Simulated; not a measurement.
# Infrared and Raman lines of SiS₂

SiS₂ (space group I4̄2d, No. 122), a = 5.291 Å and c = 8.697 Å. Zone-centre modes computed with PBEsol+D3(BJ) by linear response (a plane-wave cutoff of 420 eV and 8 × 8 × 8 k-points), at the computed lattice constants. Each line is drawn with a width of 8 cm⁻¹, chosen for the plot; the lines are those of transverse modes, and the longitudinal ones of polar modes lie higher.

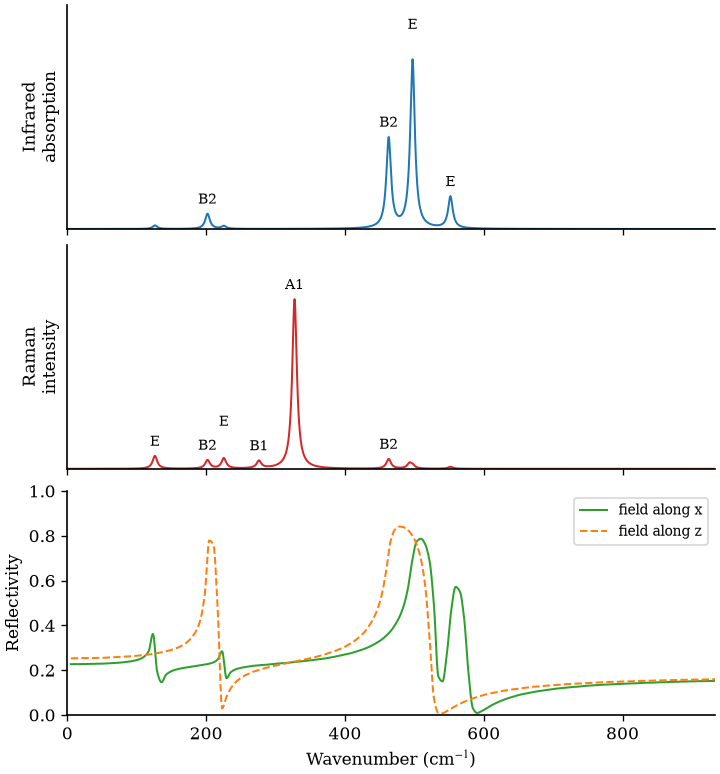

Of the 18 modes at the zone centre three are acoustic. The other 15 lie at 11 frequencies. The strongest infrared line is the E one at 497.4 cm⁻¹. The strongest Raman line is the A1 one at 327.4 cm⁻¹. The crystal lacks a centre of inversion, which lets modes appear in both spectra: 126, 202, 226 and 463 cm⁻¹ among others. The modes at 176 and 404 cm⁻¹ have next to no strength in either spectrum. The reflectivity treats each mode as an oscillator whose damping is assumed to be 2 % of its frequency.

| frequency (cm⁻¹) | modes | symmetry | infrared (strongest = 100) | Raman (strongest = 100) |
| --- | --- | --- | --- | --- |
| 126.2 | 2 | E | 2.1 | 7.6 |
| 176.4 | 1 | A2 | 0 | 0 |
| 202.0 | 1 | B2 | 9.0 | 5.0 |
| 225.5 | 2 | E | 1.7 | 6.1 |
| 276.1 | 1 | B1 | 0 | 4.3 |
| 327.4 | 1 | A1 | 0 | 100 |
| 403.5 | 1 | A2 | 0 | 0 |
| 463.0 | 1 | B2 | 53 | 5.7 |
| 493.0 | 1 | B1 | 0 | 2.9 |
| 497.4 | 2 | E | 100 | 1.7 |
| 552.0 | 2 | E | 19 | 1.2 |

The run (DFPT phonons and Raman tensors, PBEsol+D3(BJ), SiS2, 6 atoms, k-mesh 8×8×8, cutoff 420 eV) took 20 min on 4 threads of Arm Neoverse N1, shared host.
